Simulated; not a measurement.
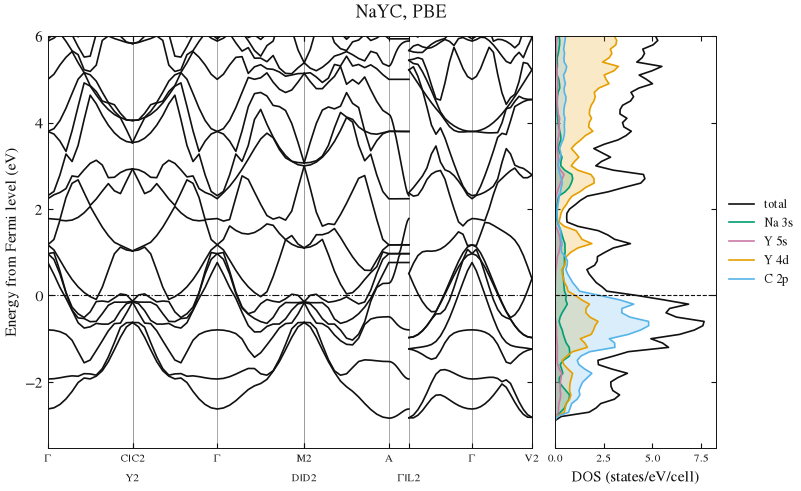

Band structure and density of states. Energies are counted from the Fermi level. The partial curves are projected on Löwdin-orthogonalised atomic shells.

Calculation on NaYC, space group C2/m (No. 12), 6 atoms in the cell.

Level of theory: DFT PBE, scalar-relativistic, plane waves, PAW, no spin polarisation, 10×10×4 k mesh, 420 eV cutoff.

> Does this material conduct, going by its bands?

A metal: 4 bands cross the Fermi level along this path.

> Which levels at Γ lie nearest to the Fermi level?

At Γ the nearest levels lie 0.80 eV below and 0.76 eV above the Fermi level.

> What is the density of states at the Fermi level?

The density of states at the Fermi level isn't well fixed here: it changes fast, and within 0.3 eV it runs from 2.1 to 6.8 per eV and cell.

> Where is the tallest peak in the window, and which states make it?

The tallest peak in the window is at −0.6 eV; by projected weight it is C 2p (65 %) and Y 4d (30 %).

> On which lines of the path do bands cross the Fermi level?

Bands cross the Fermi level on Γ–C, Y2–Γ, Γ–M2, D2–A, L2–Γ and Γ–V2, and not on C2–Y2, M2–D and A–Γ.

The structure is an invented one, so it need not be a known or stable phase.

Timing: the PBE single point behind this (6 atoms in its input) took 77 s of wall time on one thread of Intel Xeon Platinum 8488C (Sapphire Rapids), with a peak memory of 0.94 GiB. Command: `dft run input.yaml --threads 1 --pin off --max-ram 2560MiB --backend cpu --events-out ev --progress --plain --runs-dir out`. The host was shared, so the time is rough. The program was a development build.
